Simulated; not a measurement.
## K2MoO4 (C2/m): V_K (site 1), q = +1

Aim: the structure, spin and electronic states of V_K (site 1) in K2MoO4 (C2/m) with charge +1. The model is a cell of 56 host atoms with 1 K taken out.

Main program and level: unnamed code; plane-wave PAW DFT, PBEsol; relaxation and single points of a defect supercell at fixed charge in a uniform background.

## 1. Starting point

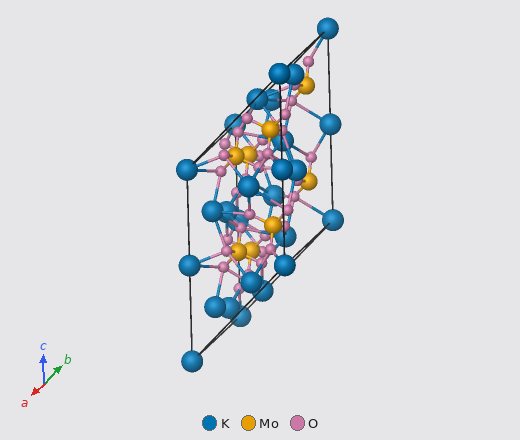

Start, viewed slightly off an axis; potassium blue, molybdenum orange, oxygen pink. Bonds to atoms that aren't drawn are left out. Some periodic images of atoms are drawn too.

The cell holds 55 atoms: 15 K, 8 Mo and 32 O. Cell: a = 9.638 Å, b = 11.282 Å, c = 13.703 Å, α = 44.1°, β = 91.4°, γ = 81.4°. It derives from K2MoO4 (space group C2/m). Nearest the centre at fractional (0.296, 0.453, 0.704): O41 at 2.65 Å, O37 at 2.75 Å, O25 at 2.75 Å, O45 at 2.75 Å, O35 at 2.91 Å, O28 at 2.91 Å, O51 at 3.20 Å, O48 at 3.20 Å. The cell carries charge +1.

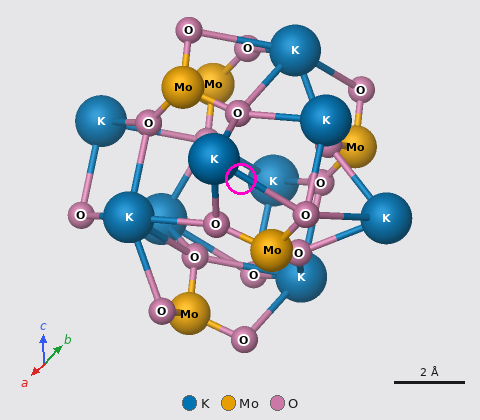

The atoms within 5 Å of the centre. A ring marks the centre wherever it is empty.

The host's dielectric constants go in as inputs: (2.71, 2.75, 2.72) for the electrons alone, principal values (5.40, 6.49, 13.84) with the ions, from a response run on this crystal (DFPT, PBEsol) at that run's own cell.

The cell's shortest repeat is 9.6 Å.

## 2. Relaxation, PBEsol

Random displacements of about 0.05 Å break the site symmetry at the start, so that the relaxation can reach a distorted minimum if there is one. Forces are taken at one point at (¼, ¼, ¼). The cell holds 1 electron fewer than the neutral one, with a uniform background that keeps it neutral on the whole.

A first try with fixed occupations did not converge (60 cycles in all, 38 s). This run has a Fermi–Dirac width of 0.01 eV.

Contents of qp1.relax_smeared/input.yaml:

```yaml
crystal:
  lattice:
    - [-3.24276049, 6.0559037, 6.76040207]
    - [9.04886798, 0.0, 6.73828767]
    - [12.29162847, 6.0559037, -0.0221144]
  atoms:
    - { symbol: K, position: [0.13761593, 0.62723073, 0.36238407] }
    - { symbol: K, position: [0.13761593, 0.62723073, 0.86238407] }
    - { symbol: K, position: [0.63761593, 0.12723073, 0.36238407] }
    - { symbol: K, position: [0.63761593, 0.12723073, 0.86238407] }
    - { symbol: K, position: [0.36238407, 0.87276927, 0.13761593] }
    - { symbol: K, position: [0.36238407, 0.87276927, 0.63761593] }
    - { symbol: K, position: [0.86238407, 0.37276927, 0.13761593] }
    - { symbol: K, position: [0.86238407, 0.37276927, 0.63761593] }
    - { symbol: K, position: [0.20372179, 0.04731594, 0.29627821] }
    - { symbol: K, position: [0.20372179, 0.04731594, 0.79627821] }
    - { symbol: K, position: [0.70372179, 0.54731594, 0.29627821] }
    - { symbol: K, position: [0.70372179, 0.54731594, 0.79627821] }
    - { symbol: K, position: [0.29627821, 0.45268406, 0.20372179] }
    - { symbol: K, position: [0.29627821, 0.45268406, 0.70372179] }
    - { symbol: K, position: [0.79627821, 0.95268406, 0.20372179] }
    - { symbol: K, position: [0.79627821, 0.95268406, 0.70372179] }
    - { symbol: Mo, position: [0.47504714, 0.29941831, 0.02495286] }
    - { symbol: Mo, position: [0.47504714, 0.29941831, 0.52495286] }
    - { symbol: Mo, position: [0.97504714, 0.79941831, 0.02495286] }
    - { symbol: Mo, position: [0.97504714, 0.79941831, 0.52495286] }
    - { symbol: Mo, position: [0.02495286, 0.20058169, 0.47504714] }
    - { symbol: Mo, position: [0.02495286, 0.20058169, 0.97504714] }
    - { symbol: Mo, position: [0.52495286, 0.70058169, 0.47504714] }
    - { symbol: Mo, position: [0.52495286, 0.70058169, 0.97504714] }
    - { symbol: O, position: [0.41436176, 0.51096924, 0.34694589] }
    - { symbol: O, position: [0.41436176, 0.51096924, 0.84694589] }
    - { symbol: O, position: [0.91436176, 0.01096924, 0.34694589] }
    - { symbol: O, position: [0.91436176, 0.01096924, 0.84694589] }
    - { symbol: O, position: [0.34694589, 0.72772311, 0.41436176] }
    - { symbol: O, position: [0.34694589, 0.72772311, 0.91436176] }
    - { symbol: O, position: [0.84694589, 0.22772311, 0.41436176] }
    - { symbol: O, position: [0.84694589, 0.22772311, 0.91436176] }
    - { symbol: O, position: [0.08563824, 0.98903076, 0.15305411] }
    - { symbol: O, position: [0.08563824, 0.98903076, 0.65305411] }
    - { symbol: O, position: [0.58563824, 0.48903076, 0.15305411] }
    - { symbol: O, position: [0.58563824, 0.48903076, 0.65305411] }
    - { symbol: O, position: [0.15305411, 0.77227689, 0.08563824] }
    - { symbol: O, position: [0.15305411, 0.77227689, 0.58563824] }
    - { symbol: O, position: [0.65305411, 0.27227689, 0.08563824] }
    - { symbol: O, position: [0.65305411, 0.27227689, 0.58563824] }
    - { symbol: O, position: [0.13656592, 0.22467252, 0.36343408] }
    - { symbol: O, position: [0.13656592, 0.22467252, 0.86343408] }
    - { symbol: O, position: [0.63656592, 0.72467252, 0.36343408] }
    - { symbol: O, position: [0.63656592, 0.72467252, 0.86343408] }
    - { symbol: O, position: [0.36343408, 0.27532748, 0.13656592] }
    - { symbol: O, position: [0.36343408, 0.27532748, 0.63656592] }
    - { symbol: O, position: [0.86343408, 0.77532748, 0.13656592] }
    - { symbol: O, position: [0.86343408, 0.77532748, 0.63656592] }
    - { symbol: O, position: [0.47534799, 0.14239928, 0.02465201] }
    - { symbol: O, position: [0.47534799, 0.14239928, 0.52465201] }
    - { symbol: O, position: [0.97534799, 0.64239928, 0.02465201] }
    - { symbol: O, position: [0.97534799, 0.64239928, 0.52465201] }
    - { symbol: O, position: [0.02465201, 0.35760072, 0.47534799] }
    - { symbol: O, position: [0.02465201, 0.35760072, 0.97534799] }
    - { symbol: O, position: [0.52465201, 0.85760072, 0.47534799] }
    - { symbol: O, position: [0.52465201, 0.85760072, 0.97534799] }
  supercell: [1, 1, 1]
  defects: [{ vacancy: 13 }]
total_charge: 1
basis:
  ecutwfc: 420
  xc_grid: 2
hamiltonian:
  xc: pbesol
kpoints:
  mp_grid: { grid: [1, 1, 1], shift: [0.25, 0.25, 0.25] }
scf:
  occupations: { method: fermi_dirac, width: 0.01 }
  max_iter: 60
output:
  forces: true
  charged_corrections:
    epsilon: [2.71, 2.75, 2.72]
    static_epsilon: [[6.43, 0.0, -0.24], [0.0, 13.84, 0.0], [-0.24, 0.0, 5.46]]
relax:
  f_tol: 0.02
  max_steps: 80
  random_displacement: { amplitude: 0.05, seed: 2061 }
checkpoint:
  write: "../qp1.relax_smeared.run"
  compress: false
  write_wavefunctions: true
  write_every: 100000
```

On the command line:

```
dft run input.yaml --threads 4 --pin off --max-ram 7536MiB --backend cpu --events-out ev --progress --plain --runs-dir out
```

Numbers of over 12 decimals in the logs are rounded to 6 here.

The program printed:

```text
[... repeated set-up lines and file paths are left out, and long positions are rounded to six places ...]
Engine: dft, aarch64-unknown-linux-gnu
Pseudopotentials: kind: paw
Pseudopotential: K, paw, valence charge 9, recommended cutoff 420 eV (normal), K.paw
Pseudopotential: Mo, paw, valence charge 14, recommended cutoff 420 eV (normal), Mo.paw
Pseudopotential: O, paw, valence charge 6, recommended cutoff 420 eV (normal), O.paw
Functional definition: PBEsol
  exchange = pbesol_x
  correlation = pbesol_c
Crystal: 55 atoms, lattice volume = 1005.578 Å³
Basis set: ecut = 420 eV, 19613 PW (Γ), exchange–correlation on 144×160×192 points (8 copies of the dense FFT grid, shifted against one another)
Bands: 274, of which v1, the nominal top of the filled ones, is band 219 counted from 1 (218 counted from 0)
Symmetry: 1 space group operations
k-points: 1
Non-local potential: K, projectors of the file, l = 0: 3, l = 1: 2, l = 2: 2
Non-local potential: Mo, projectors of the file, l = 0: 3, l = 1: 2, l = 2: 2, l = 3: 1
Non-local potential: O, projectors of the file, l = 0: 2, l = 1: 2, l = 2: 1
PAW form: soft (Blöchl's): semilocal exchange-correlation on the pseudo side does not see the compensation charge
PAW frozen core: K, regenerated for the run's functional, and the local potential with it (the file was generated under x = pbe(κ = 0.804, μ = 0.219515), c = pbe(β = 0.066725))
PAW frozen core: Mo, regenerated for the run's functional, and the local potential with it (the file was generated under x = pbe(κ = 0.804, μ = 0.219515), c = pbe(β = 0.066725))
PAW frozen core: O, regenerated for the run's functional, and the local potential with it (the file was generated under x = pbe(κ = 0.804, μ = 0.219515), c = pbe(β = 0.066725))
PAW one-centre angular grid: K, 110 points (default); XC on 64 Gauss nodes
PAW one-centre angular grid: Mo, 590 points (default); XC on 64 Gauss nodes
PAW one-centre angular grid: O, 110 points (default); XC on 64 Gauss nodes
Initial density: superposition of atomic densities (neutral atoms scaled as one to the charged cell's electrons: chi_scale 0, normalization atom), corrected by the library's trained network
Initial wavefunctions: pseudopotential atomic-orbital guess
Functional: x = pbesol(κ = 0.804, μ = 0.123457), c = pbesol(β = 0.046)
SCF iter   1: F=—  HF=-79902.583226 eV  |F-HF|=—  |Δ(HF+E_count)|=         —  Δρ=2.40e-2  dr2=8.76e0  ethr=1.77e-3  ⟨swp⟩=6.0  Hψ=1104  notcnv=0
preconditioner: auto → LDOS  [insulator: Δε(μ)=0.054 eV  Ē_g=12.679 eV  σ=0.010 eV  W_gap=0.87  n_scr=228 (ndim 8)  ℏωp=21.7 eV  f_vac=0.131  D(μ)=23.45/eV (n_scr^D=154)  ε∞_Penn≈3.9  β→1.0]
SCF iter   2: F=—  HF=-79903.852943 eV  |F-HF|=—  |Δ(HF+E_count)|=    1.27e0  Δρ=3.36e-2  dr2=1.55e1  ethr=1.77e-3  ⟨swp⟩=3.0  Hψ=497  notcnv=0  defer=44
SCF iter   3: F=—  HF=-79902.384915 eV  |F-HF|=—  |Δ(HF+E_count)|=    1.47e0  Δρ=2.36e-2  dr2=7.73e0  ethr=1.77e-3  ⟨swp⟩=3.0  Hψ=663  notcnv=0  defer=42
SCF iter   4: F=—  HF=-79901.853981 eV  |F-HF|=—  |Δ(HF+E_count)|=   5.31e-1  Δρ=1.48e-2  dr2=3.73e0  ethr=1.76e-3  ⟨swp⟩=3.0  Hψ=660  notcnv=0  defer=44
SCF iter   5: F=—  HF=-79901.870162 eV  |F-HF|=—  |Δ(HF+E_count)|=   1.62e-2  Δρ=1.79e-2  dr2=4.87e0  ethr=8.51e-4  ⟨swp⟩=1.0  Hψ=225  notcnv=0  defer=46
SCF iter   6: F=—  HF=-79901.831205 eV  |F-HF|=—  |Δ(HF+E_count)|=   3.90e-2  Δρ=1.03e-2  dr2=1.49e0  ethr=8.51e-4  ⟨swp⟩=1.0  Hψ=225  notcnv=0  defer=46
SCF iter   7: F=—  HF=-79901.784782 eV  |F-HF|=—  |Δ(HF+E_count)|=   4.64e-2  Δρ=7.17e-3  dr2=6.88e-1  ethr=3.40e-4  ⟨swp⟩=3.0  Hψ=553  notcnv=0  defer=46
SCF iter   8: F=—  HF=-79901.778288 eV  |F-HF|=—  |Δ(HF+E_count)|=   6.49e-3  Δρ=5.72e-3  dr2=5.37e-1  ethr=1.57e-4  ⟨swp⟩=3.0  Hψ=337  notcnv=0  defer=46
SCF iter   9: F=—  HF=-79901.768040 eV  |F-HF|=—  |Δ(HF+E_count)|=   1.02e-2  Δρ=4.48e-3  dr2=3.01e-1  ethr=1.23e-4  ⟨swp⟩=3.0  Hψ=236  notcnv=0  defer=46
SCF iter  10: F=—  HF=-79901.766465 eV  |F-HF|=—  |Δ(HF+E_count)|=   1.58e-3  Δρ=3.89e-3  dr2=2.09e-1  ethr=6.88e-5  ⟨swp⟩=2.0  Hψ=321  notcnv=0  defer=49
SCF iter  11: F=—  HF=-79901.759026 eV  |F-HF|=—  |Δ(HF+E_count)|=   7.44e-3  Δρ=2.27e-3  dr2=6.65e-2  ethr=4.76e-5  ⟨swp⟩=4.0  Hψ=331  notcnv=0  defer=49
SCF iter  12: F=—  HF=-79901.758284 eV  |F-HF|=—  |Δ(HF+E_count)|=   7.42e-4  Δρ=1.76e-3  dr2=4.71e-2  ethr=1.52e-5  ⟨swp⟩=3.0  Hψ=232  notcnv=0  defer=49
SCF iter  13: F=—  HF=-79901.757109 eV  |F-HF|=—  |Δ(HF+E_count)|=   1.17e-3  Δρ=1.67e-3  dr2=2.72e-2  ethr=1.08e-5  ⟨swp⟩=4.0  Hψ=330  notcnv=0  defer=49
SCF iter  14: F=—  HF=-79901.756464 eV  |F-HF|=—  |Δ(HF+E_count)|=   6.45e-4  Δρ=1.34e-3  dr2=3.20e-2  ethr=6.21e-6  ⟨swp⟩=3.0  Hψ=231  notcnv=0  defer=49
SCF iter  15: F=—  HF=-79901.756042 eV  |F-HF|=—  |Δ(HF+E_count)|=   4.22e-4  Δρ=9.67e-4  dr2=1.66e-2  ethr=6.21e-6  ⟨swp⟩=1.0  Hψ=225  notcnv=0  defer=49
SCF iter  16: F=—  HF=-79901.755342 eV  |F-HF|=—  |Δ(HF+E_count)|=   7.00e-4  Δρ=5.63e-4  dr2=5.33e-3  ethr=3.78e-6  ⟨swp⟩=1.0  Hψ=225  notcnv=0  defer=49
SCF iter  17: F=—  HF=-79901.755422 eV  |F-HF|=—  |Δ(HF+E_count)|=   8.04e-5  Δρ=3.23e-4  dr2=1.63e-3  ethr=1.22e-6  ⟨swp⟩=1.0  Hψ=274  notcnv=0  defer=49
SCF iter  18: F=—  HF=-79901.755381 eV  |F-HF|=—  |Δ(HF+E_count)|=   4.13e-5  Δρ=2.40e-4  dr2=9.30e-4  ethr=3.72e-7  ⟨swp⟩=1.0  Hψ=225  notcnv=0  defer=49
SCF iter  19: F=—  HF=-79901.755352 eV  |F-HF|=—  |Δ(HF+E_count)|=   2.90e-5  Δρ=1.98e-4  dr2=6.17e-4  ethr=2.12e-7  ⟨swp⟩=1.0  Hψ=225  notcnv=0  defer=49
SCF iter  20: F=—  HF=-79901.755334 eV  |F-HF|=—  |Δ(HF+E_count)|=   1.83e-5  Δρ=1.58e-4  dr2=3.68e-4  ethr=1.41e-7  ⟨swp⟩=2.0  Hψ=235  notcnv=0  defer=49
SCF iter  21: F=—  HF=-79901.755315 eV  |F-HF|=—  |Δ(HF+E_count)|=   1.83e-5  Δρ=1.05e-4  dr2=1.84e-4  ethr=8.41e-8  ⟨swp⟩=2.0  Hψ=238  notcnv=0  defer=49
SCF iter  22: F=—  HF=-79901.755310 eV  |F-HF|=—  |Δ(HF+E_count)|=   5.71e-6  Δρ=6.40e-5  dr2=6.19e-5  ethr=4.20e-8  ⟨swp⟩=1.0  Hψ=225  notcnv=0  defer=49
SCF iter  23: F=—  HF=-79901.755310 eV  |F-HF|=—  |Δ(HF+E_count)|=   3.66e-7  Δρ=4.57e-5  dr2=3.50e-5  ethr=1.41e-8  ⟨swp⟩=1.0  Hψ=225  notcnv=0  defer=49
SCF iter  24: F=—  HF=-79901.755311 eV  |F-HF|=—  |Δ(HF+E_count)|=   6.29e-7  Δρ=3.55e-5  dr2=2.12e-5  ethr=7.98e-9  ⟨swp⟩=1.0  Hψ=225  notcnv=0  defer=49
SCF iter  25: F=—  HF=-79901.755310 eV  |F-HF|=—  |Δ(HF+E_count)|=   9.32e-7  Δρ=2.57e-5  dr2=1.08e-5  ethr=4.84e-9  ⟨swp⟩=2.0  Hψ=239  notcnv=0  defer=49
SCF iter  26: F=-79901.755305 eV  HF=-79901.755309 eV  |F-HF|=3.84e-6  |Δ(HF+E_count)|=   5.60e-7  Δρ=1.82e-5  dr2=4.85e-6  ethr=2.28e-9  ⟨swp⟩=3.0  Hψ=587  notcnv=0
SCF 1 converged in 26 iterations: F = -79901.755305 eV  dr2 = 4.85e-6
[...]
relax step   3: F+E_penalty+E_count = -79902.98410179 eV  Δ(F+E_penalty+E_count) = -1.459e-1 eV  max|allowed force component| = 1.861e-1 eV/Å  Δτ_max = 0.2000 Å  (15 SCF iters, dr2 threshold 3.61e-5 eV, accepted)
relax step   4: F+E_penalty+E_count = -79903.00493973 eV  Δ(F+E_penalty+E_count) = -2.084e-2 eV  max|allowed force component| = 7.232e-2 eV/Å  Δτ_max = 0.1826 Å  (16 SCF iters, dr2 threshold 2.16e-6 eV, accepted)
relax step   5: F+E_penalty+E_count = -79903.00996913 eV  Δ(F+E_penalty+E_count) = -5.029e-3 eV  max|allowed force component| = 3.988e-2 eV/Å  Δτ_max = 0.0403 Å  (19 SCF iters, accepted)
SCF iter   1: F=—  HF=-79903.011214 eV  |F-HF|=—  |Δ(HF+E_count)|=         —  Δρ=1.02e-3  dr2=1.44e-2  ethr=2.97e-5  ⟨swp⟩=5.0  Hψ=695  notcnv=0  defer=38
SCF iter   2: F=—  HF=-79903.010504 eV  |F-HF|=—  |Δ(HF+E_count)|=   7.09e-4  Δρ=4.93e-4  dr2=3.45e-3  ethr=3.30e-6  ⟨swp⟩=2.0  Hψ=360  notcnv=0  defer=38
SCF iter   3: F=—  HF=-79903.010507 eV  |F-HF|=—  |Δ(HF+E_count)|=   2.39e-6  Δρ=3.63e-4  dr2=2.54e-3  ethr=7.88e-7  ⟨swp⟩=2.0  Hψ=324  notcnv=0  defer=38
SCF iter   4: F=—  HF=-79903.010365 eV  |F-HF|=—  |Δ(HF+E_count)|=   1.42e-4  Δρ=1.99e-4  dr2=8.06e-4  ethr=5.80e-7  ⟨swp⟩=2.0  Hψ=311  notcnv=0  defer=38
SCF iter   5: F=—  HF=-79903.010363 eV  |F-HF|=—  |Δ(HF+E_count)|=   2.33e-6  Δρ=1.51e-4  dr2=3.94e-4  ethr=1.84e-7  ⟨swp⟩=2.0  Hψ=276  notcnv=0  defer=38
SCF iter   6: F=—  HF=-79903.010333 eV  |F-HF|=—  |Δ(HF+E_count)|=   2.92e-5  Δρ=7.99e-5  dr2=1.12e-4  ethr=9.00e-8  ⟨swp⟩=2.0  Hψ=275  notcnv=0  defer=38
SCF iter   7: F=—  HF=-79903.010346 eV  |F-HF|=—  |Δ(HF+E_count)|=   1.22e-5  Δρ=5.25e-5  dr2=4.57e-5  ethr=2.55e-8  ⟨swp⟩=1.0  Hψ=236  notcnv=0  defer=38
SCF iter   8: F=—  HF=-79903.010558 eV  |F-HF|=—  |Δ(HF+E_count)|=   2.13e-4  Δρ=3.51e-5  dr2=1.92e-5  ethr=1.04e-8  ⟨swp⟩=2.0  Hψ=263  notcnv=0  defer=38
SCF iter   9: F=—  HF=-79903.010557 eV  |F-HF|=—  |Δ(HF+E_count)|=   9.92e-7  Δρ=2.56e-5  dr2=1.09e-5  ethr=4.38e-9  ⟨swp⟩=2.0  Hψ=404  notcnv=0  defer=38
SCF iter  10: F=—  HF=-79903.010557 eV  |F-HF|=—  |Δ(HF+E_count)|=   5.91e-7  Δρ=1.80e-5  dr2=5.16e-6  ethr=2.49e-9  ⟨swp⟩=2.0  Hψ=265  notcnv=0  defer=38
SCF iter  11: F=—  HF=-79903.010556 eV  |F-HF|=—  |Δ(HF+E_count)|=   1.92e-7  Δρ=1.11e-5  dr2=1.91e-6  ethr=1.18e-9  ⟨swp⟩=1.0  Hψ=236  notcnv=0  defer=38
SCF iter  12: F=—  HF=-79903.010556 eV  |F-HF|=—  |Δ(HF+E_count)|=   2.93e-8  Δρ=7.41e-6  dr2=8.60e-7  ethr=4.35e-10  ⟨swp⟩=1.0  Hψ=236  notcnv=0  defer=38
SCF iter  13: F=—  HF=-79903.010556 eV  |F-HF|=—  |Δ(HF+E_count)|=   2.37e-8  Δρ=5.89e-6  dr2=5.59e-7  ethr=1.96e-10  ⟨swp⟩=2.0  Hψ=272  notcnv=0  defer=38
SCF iter  14: F=—  HF=-79903.010556 eV  |F-HF|=—  |Δ(HF+E_count)|=   3.05e-8  Δρ=4.18e-6  dr2=2.91e-7  ethr=1.28e-10  ⟨swp⟩=2.0  Hψ=269  notcnv=0  defer=38
SCF iter  15: F=—  HF=-79903.010556 eV  |F-HF|=—  |Δ(HF+E_count)|=   1.28e-8  Δρ=2.68e-6  dr2=1.15e-7  ethr=6.64e-11  ⟨swp⟩=1.0  Hψ=236  notcnv=0  defer=38
SCF iter  16: F=-79903.010556 eV  HF=-79903.010556 eV  |F-HF|=3.29e-8  |Δ(HF+E_count)|=   1.73e-9  Δρ=1.66e-6  dr2=3.98e-8  ethr=2.28e-11  ⟨swp⟩=3.0  Hψ=708  notcnv=0
SCF 6 converged in 16 iterations: F = -79903.010556 eV  dr2 = 3.98e-8
relax step   6: F+E_penalty+E_count = -79903.01055626 eV  Δ(F+E_penalty+E_count) = -5.871e-4 eV  max|allowed force component| = 9.637e-3 eV/Å  Δτ_max = 0.0123 Å  (16 SCF iters, accepted)
NSCF: frozen V_eff on 1 k-points
the band table was solved once a step of the walk had ended and its energy, with any forces and stress, was formed, with the checks that follow a solve (1015 applications of the Hamiltonian). They found nothing against the state; [...]
SCF converged after 16 iterations
Free energy (F): -79903.010556 eV
Harris-Foulkes:  -79903.010556 eV  (|F-HF|=3.29e-8)
Internal energy: -79902.980186 eV  (E = F + TS)
E sigma→0 (E₀):  -79902.995371 eV
Entropy (-TS):   -0.030370 eV (-0.552 meV/atom)
Fermi energy:    2.978983 eV
--- Per-component energies (eV) ---
  E_band       = -4317.017382
  E_kinetic    = 12869.395958
  E_local      = -36916.719787  (includes V_loc(G=0)·N_el)
  E_nonlocal   = 2890.038576
  E_hartree    = 13399.028064
  E_xc         = -5765.004625
  E_vxc        = -7235.107055  (∫ρ·V_xc dr)
  E_paw        = -41434.319872  (= ΣΔE_a)
  E_vpaw       = -2722.764006  (= ΣTr[D̂ρ^β])
  E_aug_tail   = 0.078177  (compensation charges beyond the density's cutoff)
  E_ewald      = -24949.898562
  E_core_change = 4.421885  (= ΣΔE_core)
  E_smearing   = -0.030370  (= −TS)
  E_closure    = 0.000000  (closes the sum)
  E_deformation_potential = 12.674936  (in the stress; not in F)
  Σ components = -79903.010556   (vs F -79903.010556, Δ=0.00e0)
--- Forces (eV/Å), atoms counted from 1 ---
  atom   1  K      0.00060512     0.00201638     0.00031615
  atom   2  K      0.00006212     0.00023580     0.00045409
  [... 16 atoms left out ...]
  atom  19  Mo    -0.00236218    -0.00490791     0.00292411
  [... 2 atoms left out ...]
  atom  22  Mo    -0.00003313    -0.00027256    -0.00158222
  [... 2 atoms left out ...]
  atom  25  O      0.00080786    -0.00403194     0.00155218
  [... 2 atoms left out ...]
  atom  28  O     -0.00133968     0.00003596    -0.00216809
  [... 6 atoms left out ...]
  atom  35  O      0.00095860    -0.00207310     0.00126930
  [... 1 atom left out ...]
  atom  37  O      0.00031677    -0.00003277    -0.00047005
  [... 3 atoms left out ...]
  atom  41  O     -0.00161989     0.00294339     0.00293079
  [... 3 atoms left out ...]
  atom  45  O      0.00245631    -0.00015135     0.00044916
  [... 2 atoms left out ...]
  atom  48  O      0.00012000    -0.00195788     0.00024496
  [... 2 atoms left out ...]
  atom  51  O      0.00171042    -0.00174775     0.00108978
  [... 4 atoms left out ...]
  max |Σ_I F_I| component: 8.75e-5 eV/Å
--- Charged-cell corrections in eV (Makov–Payne, q = +1.000 e, ε = [[6.430, 0.000, -0.240], [0.000, 13.840, 0.000], [-0.240, 0.000, 5.460]]) ---
  F (periodic)     = -79903.010556  (uncorrected; the corrections below are reported, never added to it)
  E_corr1          = +0.250368  (monopole, q²α_M/2ε̄L, of the cell on which ε is isotropic)
  F Makov-Payne    = -79902.760188  (F + E_corr1; no measured alignment; for a localised charge, not one spread in a band: unchecked)
  no potential alignment in this run, which stands beside a crystal: run the host's input off dft write-host-input, and read the two finished runs by dft place-levels (neither reads a slab, a wire or a sheet, whose cell leaves a vacuum)
--- Band table (eV) ---
  k-point 0: bands = ["-57.0575", "-57.0511", "-57.0115", "-57.0075", [... 266 left out ...] "11.3640", "11.6294", "11.7400", "11.7804"]
--- Relaxed structure (6 steps of the walk, 6 accepted, 0 SCFs on fresh bases) ---
  F+E_penalty+E_count = -79903.01055626 eV   max|allowed force component| = 9.637e-3 eV/Å
  atoms:
    - { symbol: K, position: [0.152475, 0.602485, 0.399842] }
    - { symbol: K, position: [0.140822, 0.619950, 0.858453] }
    [... 16 atoms left out ...]
    - { symbol: Mo, position: [0.973245, 0.802452, 0.524283] }
    [... 2 atoms left out ...]
    - { symbol: Mo, position: [0.527492, 0.703697, 0.472192] }
    [... 2 atoms left out ...]
    - { symbol: O, position: [0.421497, 0.511002, 0.851090] }
    [... 2 atoms left out ...]
    - { symbol: O, position: [0.349612, 0.738533, 0.405750] }
    [... 6 atoms left out ...]
    - { symbol: O, position: [0.598368, 0.491200, 0.645878] }
    [... 1 atom left out ...]
    - { symbol: O, position: [0.153448, 0.780624, 0.574762] }
    [... 3 atoms left out ...]
    - { symbol: O, position: [0.126505, 0.218144, 0.866553] }
    [... 3 atoms left out ...]
    - { symbol: O, position: [0.367823, 0.259907, 0.636070] }
    [... 2 atoms left out ...]
    - { symbol: O, position: [0.480630, 0.135057, 0.035145] }
    [... 2 atoms left out ...]
    - { symbol: O, position: [0.959119, 0.655841, 0.514667] }
    [... 4 atoms left out ...]
```

Run time: 1.9 min. Hardware: 4 threads of Arm Neoverse V2, shared host; peak memory 1.9 GiB.

[end of part 1 of 2]

[Logs are printed without paths, hosts, clocks, repeated set-up lines and the standing remarks that a program may print on its own settings, such as how far it seeks lower states.]

[Hosts, paths, dates, database ids (printed as entryN), source tags and the programs' standing remarks are cut or masked in the printed files.]

[A defect's name tells the site on which it was built; relaxed atoms can leave that site.]

[For some hosts the program warned that the k-mesh of the response run may be too coarse for force constants and the static dielectric constant; such warnings are not shown here.]
